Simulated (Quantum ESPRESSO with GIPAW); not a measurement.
# Chemical-shift anisotropy of ¹⁹F in Cs₂GeF₆

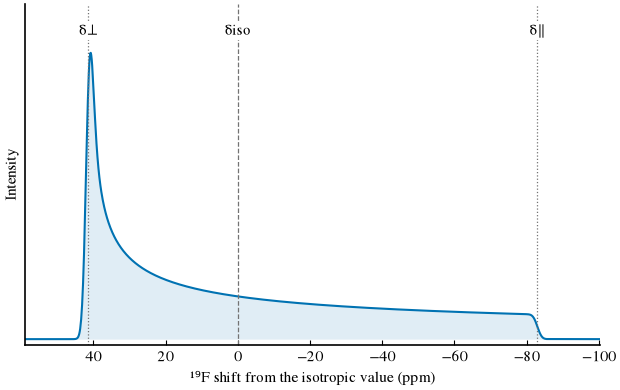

Cs₂GeF₆ in the cubic space group Fm3̄m. GIPAW with PBEsol, as programmed for Quantum ESPRESSO, gave the shielding tensors, after the atoms had been relaxed in the given cell. The plot shows what the F site would give in a powder that doesn't spin, from the shielding tensor alone; couplings to other nuclei are left out, and 2.3 ppm of broadening is added. No reference line is used, so all values count from the isotropic shift.

Each F atom has one Ge and four Cs at 1.82 to 3.21 Å. Two of the three principal shifts coincide, so the pattern has one high edge at δ⊥ = 41.5 ppm, where the field lies across the unique axis, and runs out at δ∥ = −83.0 ppm, where it lies along it. Far more crystallites have the axis across the field than along it, which is why the edge at δ⊥ is the high one. The span is 124.5 ppm and the skew 1.00. Fast spinning at the magic angle would gather all this into one line at zero, the mean of the three. The most shielded direction (δ₃₃) points along the short bond to Ge.

Values given without a source come from calculations.

Measured cost of this study's runs, whether or not they are used above (PBEsol, Cs2GeF6, 9 atoms, k-mesh 3×3×3, cutoff 55 Ry), all on 4 MPI ranks of Arm Neoverse V2, shared host:

| program | run | wall time |
| --- | --- | --- |
| Quantum ESPRESSO's pw.x | SCF | 22 s |
| Quantum ESPRESSO's gipaw.x | NMR shieldings | 2.7 min |

Each time is that of one step. Some steps read the files of earlier runs, which need not all be listed here.

[This study's Quantum ESPRESSO runs used a patched development version (8.0dev).]
